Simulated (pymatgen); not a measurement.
# EuAs₃: powder lines of still and of vibrating atoms

EuAs₃, triclinic, space group P1̄ (No. 2), a = 5.884 Å, b = 6.004 Å, c = 6.072 Å, α = 79.2°, β = 71.1° and γ = 75.5° (computed by DFT). The lines were computed for Cu Kα radiation (1.5418 Å) by kinematic theory, once with the atoms at rest and then with B factors that average 0.38 Å², 0.75 Å² and 1.50 Å². Each pattern is scaled to its strongest line; the right panel compares each line with its height for atoms at rest, relative to the line at the lowest angle.

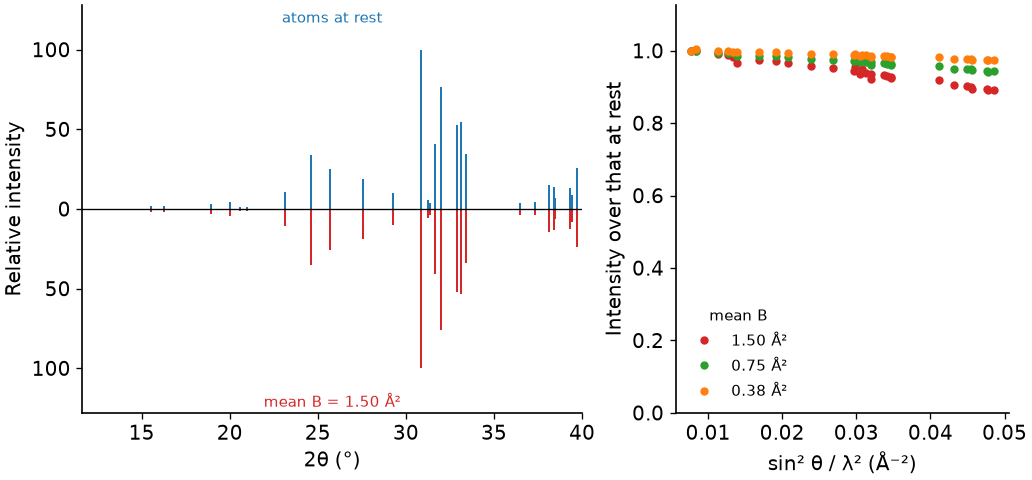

Thermal motion leaves every line where it is and weakens it by exp(−2B sin² θ/λ²), the more the higher the angle. (102̄) at 39.72°, the line at the highest angle that all runs share, keeps 89 % of its intensity when B averages 1.50 Å², measured against (001) at 15.53°. The formula with that mean B gives 88 %. Whether EuAs₃ takes this structure at room conditions isn't tested here.

Run times and hardware (pymatgen, X-ray powder pattern, EuAs3): 4 runs, 1.4 to 1.5 s each, on 1 thread of Arm Neoverse V1, shared host.
